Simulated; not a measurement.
# ZnCl₂ bilayer: valence photoemission at four photon energies

ZnCl₂ bilayer, a = 3.535 Å and b = 3.504 Å in the plane. An LDA calculation by the program (a plane-wave cutoff of 420 eV and 8 × 8 × 1 k-points). Each shell's density of states is weighted with its atomic cross section and its angular factor (linearly polarised light, analyser at 0°) and broadened (Gaussian of 0.3 eV, Lorentzian of 0.2 eV growing by 0.08 eV per eV of depth). Atoms further below the surface count less.

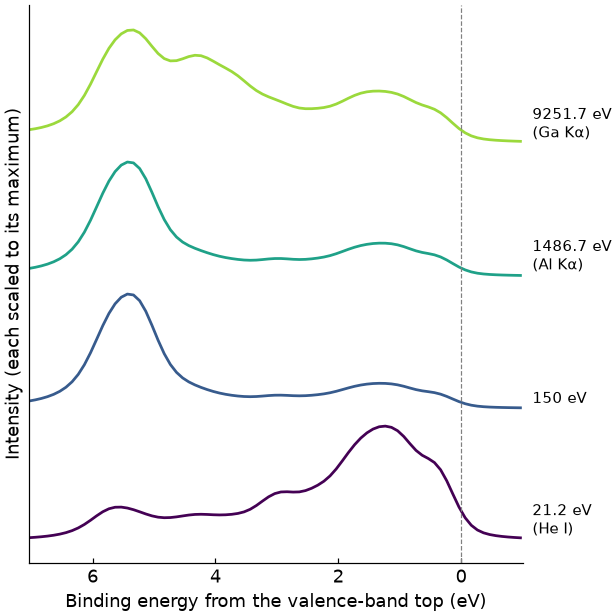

Shares of the plotted intensity:

| photon energy | Cl 3p (%) | Zn 3d (%) | Zn 4s (%) | Cl 3s (%) |
| --- | --- | --- | --- | --- |
| 21.2 eV (He I) | 96 | 4 | 0 | 0 |
| 150 eV | 23 | 77 | 0 | 1 |
| 1486.7 eV (Al Kα) | 29 | 66 | 2 | 3 |
| 9251.7 eV (Ga Kα) | 28 | 24 | 24 | 24 |

The strongest peak in the plot lies at 1.2 eV for 21.2 eV photons and at 5.4 eV for 150 eV photons. Zn 4s gives 0 % of the plotted intensity at 21.2 eV and 24 % at 9251.7 eV. Another strong line lies outside the plot: Cl 3s at 13.8 eV (with 9251.7 eV photons).

The levels are Kohn–Sham ones, so measured peaks can lie elsewhere, and satellites and background are missing. LDA puts filled localised shells such as Zn 3d too high; measured ones lie deeper as a rule.

The run (SCF, states at listed k-points, fields at the nuclei and DOS, LDA, ZnCl2, 6 atoms, k-mesh 8×8×1, cutoff 420 eV) took 5.2 s on 4 threads of Intel Xeon 6975P-C (Granite Rapids), shared host.
